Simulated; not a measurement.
# C2H3NOS: single points with varied inputs, part 2 of 2

Gaussian basis; the settings change from run to run. Earlier steps stand in the parts before.

### Step 7. wB97X-V/def2-SVPD

Options: charge -1, multiplicity 2, coordinates scaled by 1.25.

in.yaml

```yaml
crystal:
  periodic: [false, false, false]
  atoms:
    - {symbol: N, position_ang: [1.359913, -2.344696, 1.709765]}
    - {symbol: C, position_ang: [0.803023, -1.179958, 1.080500]}
    - {symbol: C, position_ang: [0.119021, 0.292886, 0.226116]}
    - {symbol: O, position_ang: [1.101609, 0.801242, -1.112166]}
    - {symbol: S, position_ang: [-2.034291, -0.236078, -0.323832]}
    - {symbol: H, position_ang: [0.101292, 1.331491, 1.109557]}
    - {symbol: H, position_ang: [1.084284, -0.061747, -1.953483]}
    - {symbol: H, position_ang: [-2.419724, 1.325483, -0.806206]}
basis:
  gaussian: {orbitals: def2-SVPD}
total_charge: -1
magnetization: {spin_polarized: true, initial_magnetization: 1}
hamiltonian: {xc: {name: wB97X-V}}
output: {forces: true}
```

Command:

```bash
> dft run in.yaml --threads 2 --pin off --events-out ev --progress --plain --max-ram 4352MiB
```

Log:

```text
Functional definition: wB97X-V
  name "wB97X-V"
  cite "Mardirossian & Head-Gordon, Phys. Chem. Chem. Phys. 16, 9904 (2014) doi:10.1039/C3CP54374A"
  cite "Becke, J. Chem. Phys. 107, 8554 (1997) doi:10.1063/1.475007"
  cite "Vydrov & Van Voorhis, J. Chem. Phys. 133, 244103 (2010) doi:10.1063/1.3521275"
  parameter omega = 0.3/bohr
  parameter cx = 0.167
  parameter cx1 = 0.603
  parameter cx2 = 1.194
  parameter css0 = 0.556
  parameter css1 = -0.257
  parameter cos0 = 1.219
  parameter cos1 = -1.850
  parameter b = 6.0
  parameter c = 0.01
  exchange = spin_sum(e_x_unif_sr(omega)*poly(b97_u_x, 1 - cx, cx1, cx2)) + cx*exact_x_sr(omega) + exact_x_lr(omega)
  correlation = spin_sum(e_c_pw_same_spin*poly(b97_u_same, css0, css1))
      + integral(e_c_pw_opposite_spin*poly(b97_u_opposite, cos0, cos1)) + vv10(b, c)
1165 factors; their error is unknown
430 factors; integrals over basis functions are off by at most 2.1e-5 eV
mean field evaluation 1: about -16469.3800 eV, gradient 3.5e1 eV
mean field evaluation 2: about -16449.0524 eV, gradient 7.7e1 eV
mean field evaluation 4: about -16475.6660 eV, gradient 4.9e0 eV
mean field evaluation 8: about -16475.8201 eV, gradient 2.4e-1 eV
mean field evaluation 16: about -16475.8631 eV, gradient 1.9e-2 eV
mean field evaluation 32: about -16475.8631 eV, gradient 3.4e-4 eV
mean field -16475.86309705 eV, -605.4768010753 hartree, gradient 3.6e-5 eV, S^2 0.761476; 4 other end points of the search recorded, 0 dependent functions left out
the calculation of the forces begins
reference -16475.86309493 eV, -605.4768009976 hartree; 24, 23 occupied and 110, 111 virtual orbitals, 1165 factors
Total energy: -16475.86309493 eV, -605.4768009976 hartree
Atom 0 at     1.359913    -2.344696     1.709765 Å, force    -5.908632    11.755050    -6.615989 eV/Å
Atom 1 at     0.803023    -1.179958     1.080500 Å, force     5.168474    -8.436127     5.164914 eV/Å
Atom 2 at     0.119021     0.292886     0.226116 Å, force     2.349140     0.902056     0.472667 eV/Å
Atom 3 at     1.101609     0.801242    -1.112166 Å, force    -1.458887    -4.683060    -0.720654 eV/Å
Atom 4 at    -2.034291    -0.236078    -0.323832 Å, force    -1.451293     3.641084    -1.206309 eV/Å
Atom 5 at     0.101292     1.331491     1.109557 Å, force     0.601023    -3.351307    -2.800892 eV/Å
Atom 6 at     1.084284    -0.061747    -1.953483 Å, force    -0.344509     3.946007     4.517122 eV/Å
Atom 7 at    -2.419724     1.325483    -0.806206 Å, force     1.044684    -3.773703     1.189142 eV/Å
Dipole moment:     0.061115     0.426333    -0.314004 e Å
```

It took 52 s on 2 threads of Arm Neoverse V1, shared host; peak memory 0.75 GiB.

Largest force 14.726 eV/Å, ⟨S²⟩ 0.761.

### Step 8. revPBE/ANO-RCC-VTZP

This run has multiplicity 3, restricted open-shell orbitals.

in.yaml

```yaml
crystal:
  periodic: [false, false, false]
  atoms:
    - {symbol: N, position_ang: [1.087930, -1.875757, 1.367812]}
    - {symbol: C, position_ang: [0.642419, -0.943966, 0.864400]}
    - {symbol: C, position_ang: [0.095217, 0.234309, 0.180893]}
    - {symbol: O, position_ang: [0.881287, 0.640994, -0.889733]}
    - {symbol: S, position_ang: [-1.627433, -0.188863, -0.259066]}
    - {symbol: H, position_ang: [0.081034, 1.065193, 0.887646]}
    - {symbol: H, position_ang: [0.867427, -0.049398, -1.562787]}
    - {symbol: H, position_ang: [-1.935779, 1.060387, -0.644965]}
basis:
  gaussian: {orbitals: ANO-RCC-VTZP}
magnetization: {spin_polarized: false, initial_magnetization: 2}
hamiltonian: {xc: {name: revPBE}}
output: {forces: true}
```

The command is unchanged.

Log:

```text
Functional definition: revPBE
  name "revPBE"
  cite "Zhang & Yang, Phys. Rev. Lett. 80, 890 (1998) doi:10.1103/PhysRevLett.80.890"
  cite "Perdew, Burke & Ernzerhof, Phys. Rev. Lett. 77, 3865 (1996) doi:10.1103/PhysRevLett.77.3865"
  parameter kappa = 1.245
  parameter beta = 0.06672455060314922
  exchange = pbe_x(kappa = kappa, mu = beta*pi^2/3)
  correlation = pbe_c(beta = beta)
1368 factors; their error is unknown
mean field evaluation 1: about -16503.2727 eV, gradient 8.3e1 eV
mean field evaluation 2: about -16120.6960 eV, gradient 2.7e2 eV
mean field evaluation 4: about -16491.9801 eV, gradient 9.0e1 eV
mean field evaluation 8: about -16521.4768 eV, gradient 7.7e0 eV
mean field evaluation 16: about -16521.6146 eV, gradient 1.1e-1 eV
mean field evaluation 32: about -16521.6147 eV, gradient 2.1e-4 eV
mean field evaluation 64: about -16521.5039 eV, gradient 2.4e0 eV
mean field evaluation 96: about -16473.2029 eV, gradient 7.9e1 eV
mean field -16521.61466443 eV, -607.1581401652 hartree, gradient 5.8e-6 eV, S^2 2.000000; 9 other end points of the search recorded, 0 dependent functions left out
the calculation of the forces begins
reference -16521.61475594 eV, -607.1581435280 hartree; 24, 22 occupied and 172, 174 virtual orbitals, 1368 factors
Total energy: -16521.61475594 eV, -607.1581435280 hartree
Relativity: scalar
Atom 0 at     1.087930    -1.875757     1.367812 Å, force     0.628014    -1.852131     1.009736 eV/Å
Atom 1 at     0.642419    -0.943966     0.864400 Å, force    -0.351962     1.838557    -0.909359 eV/Å
Atom 2 at     0.095217     0.234309     0.180893 Å, force     2.589231     0.659333     1.684580 eV/Å
Atom 3 at     0.881287     0.640994    -0.889733 Å, force     0.077242     0.844462    -0.474905 eV/Å
Atom 4 at    -1.627433    -0.188863    -0.259066 Å, force    -3.416549    -3.418307    -0.764048 eV/Å
Atom 5 at     0.081034     1.065193     0.887646 Å, force    -0.095934     0.457089     0.326230 eV/Å
Atom 6 at     0.867427    -0.049398    -1.562787 Å, force     0.009292    -0.634325    -0.655066 eV/Å
Atom 7 at    -1.935779     1.060387    -0.644965 Å, force     0.560666     2.105321    -0.217167 eV/Å
Dipole moment:    -0.337800     0.386776    -0.333017 e Å
```

Run time: 33 s. Hardware: 2 threads of Arm Neoverse V1, shared host; peak memory 0.55 GiB.

Largest force 4.893 eV/Å, dipole 2.94 D.

### Step 9. RPA/aug-pcseg-2

Set apart from the defaults: density fitting with def2-universal-jkfit.

Edit in.yaml of step 8 so:

```diff
@@ -12,5 +12,4 @@
 basis:
-  gaussian: {orbitals: ANO-RCC-VTZP}
-magnetization: {spin_polarized: false, initial_magnetization: 2}
-hamiltonian: {xc: {name: revPBE}}
-output: {forces: true}
+  gaussian: {orbitals: aug-pcseg-2, fitting: {mean_field: def2-universal-jkfit}}
+hamiltonian: {xc: {name: HF}}
+correlation: {method: rpa}
```

Same command.

Log:

```text
Functional definition: HF
  name "HF"
  cite "Fock, Z. Phys. 61, 126 (1930) doi:10.1007/BF01340294"
  parent pbe
  exchange = exact_x
  correlation = 0
486 factors; integrals over basis functions are off by at most 1.2e0 eV
mean field evaluation 1: about -16441.9609 eV, gradient 4.1e1 eV
mean field evaluation 2: about -16444.3910 eV, gradient 3.0e1 eV
mean field evaluation 4: about -16446.0810 eV, gradient 2.7e0 eV
mean field evaluation 8: about -16446.0994 eV, gradient 2.3e-6 eV
mean field -16446.09938545 eV, -604.3830048487 hartree, gradient 2.3e-6 eV, S^2 0.000000; 0 other end points of the search recorded, 0 dependent functions left out
9 core orbitals not correlated: weight in the atoms' cores, before any rotation towards them, 1.000 or more for the frozen orbitals, at most 0.000 for the correlated occupied ones
reference -16446.09938545 eV, -604.3830048487 hartree; 14, 14 occupied and 280, 280 virtual orbitals, 486 factors
Total energy: -16474.37916436 eV, -605.4222675549 hartree
```

Run time: 4.2 s. Hardware: 2 threads of Arm Neoverse V1, shared host; peak memory 0.43 GiB.

### Step 10. LC-wPBE/aug-cc-pVTZ

Edit in.yaml of step 9 so:

```diff
@@ -12,4 +12,3 @@
 basis:
-  gaussian: {orbitals: aug-pcseg-2, fitting: {mean_field: def2-universal-jkfit}}
-hamiltonian: {xc: {name: HF}}
-correlation: {method: rpa}
+  gaussian: {orbitals: aug-cc-pVTZ}
+hamiltonian: {xc: {name: LC-wPBE}}
```

Launched as before.

Log:

```text
Functional definition: LC-wPBE
  name "LC-wPBE"
  cite "Vydrov & Scuseria, J. Chem. Phys. 125, 234109 (2006) doi:10.1063/1.2409292"
  cite "Heyd & Scuseria, J. Chem. Phys. 120, 7274 (2004) doi:10.1063/1.1668634"
  cite "Ernzerhof & Perdew, J. Chem. Phys. 109, 3313 (1998) doi:10.1063/1.476928"
  cite "Perdew, Burke & Ernzerhof, Phys. Rev. Lett. 77, 3865 (1996) doi:10.1103/PhysRevLett.77.3865"
  parent pbe
  parameter omega = 0.4/bohr
  exchange = pbe_x_sr(omega) + exact_x_lr(omega)
  correlation = pbe_c
1347 factors; their error is unknown
611 factors; integrals over basis functions are off by at most 3.8e-5 eV
mean field evaluation 1: about -16484.5615 eV, gradient 5.4e1 eV
mean field evaluation 2: about -16483.6106 eV, gradient 6.2e1 eV
mean field evaluation 4: about -16489.8835 eV, gradient 3.8e0 eV
mean field evaluation 8: about -16489.9134 eV, gradient 7.3e-2 eV
mean field evaluation 16: about -16489.8643 eV, gradient 6.8e-5 eV
mean field -16489.86432982 eV, -605.9913368894 hartree, gradient 6.8e-5 eV, S^2 0.000000; 0 other end points of the search recorded, 0 dependent functions left out
reference -16489.86432983 eV, -605.9913368898 hartree; 23, 23 occupied and 280, 280 virtual orbitals, 1347 factors
Total energy: -16489.86432983 eV, -605.9913368898 hartree
```

Run time: 7 s. Hardware: 2 threads of Arm Neoverse V1, shared host; peak memory 0.77 GiB.

### Step 11. The runs in one table

| level | charge | multiplicity | geometry | functions | energy (eV) | time |
| --- | --- | --- | --- | --- | --- | --- |
| wB97M-V/6-31G | 0 | 1 | relaxed | 55 | -16488.191 | 27 s |
| PBE/def2-TZVPP | 0 | 1 | relaxed | 208 | -16514.945 | 20 s |
| B97M-V/aug-cc-pVTZ | 0 | 1 | relaxed | 303 | -16493.211 | 2.3 min |
| SVWN5/pcseg-2 | 0 | 1 | relaxed | 196 | -16414.128 | 1.1 s |
| B3LYP/def2-mTZVPP | 0 | 1 | relaxed, point charge | 128 | -16497.181 | 1.9 s |
| wB97X-V/def2-SVPD | -1 | 2 | scaled | 134 | -16475.863 | 52 s |
| revPBE/ANO-RCC-VTZP | 0 | 3 | relaxed | 196 | -16521.615 | 33 s |
| RPA/aug-pcseg-2 | 0 | 1 | relaxed | 303 | -16474.379 | 4.2 s |
| LC-wPBE/aug-cc-pVTZ | 0 | 1 | relaxed | 303 | -16489.864 | 7 s |

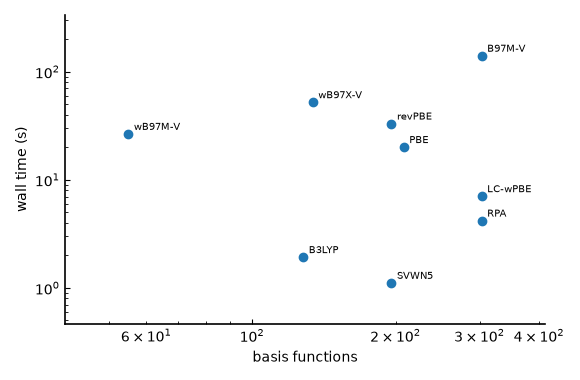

Wall time against the number of basis functions (shared host).

### Step 12. Results

This closing draws on all 2 parts.

| quantity | value |
| --- | --- |
| runs | 9 |
| quickest | SVWN5/pcseg-2, 1.1 s |
| slowest | B97M-V/aug-cc-pVTZ, 2.3 min |
| spread of total energies, same state and geometry | 100.8 eV |
| dipole, same state and geometry | 3.15 to 3.26 D |

B97M-V/aug-cc-pVTZ took 126 times as long as SVWN5/pcseg-2. The jobs differ in tasks and options as well as level. The totals spread over 101 eV; they can't be compared across methods or bases. Some of these runs are scalar-relativistic and others not, which shifts the totals of all-electron atoms past neon by eV; core potentials, where a basis has them, take the core out of the total altogether. At the PBE0-D4/def2-TZVP geometry and in the same state, runs without warnings or point charges leave forces up to 2.36 eV/Å (wB97M-V/6-31G). At that geometry and state the dipole changes by 4 % between the lowest and highest value.
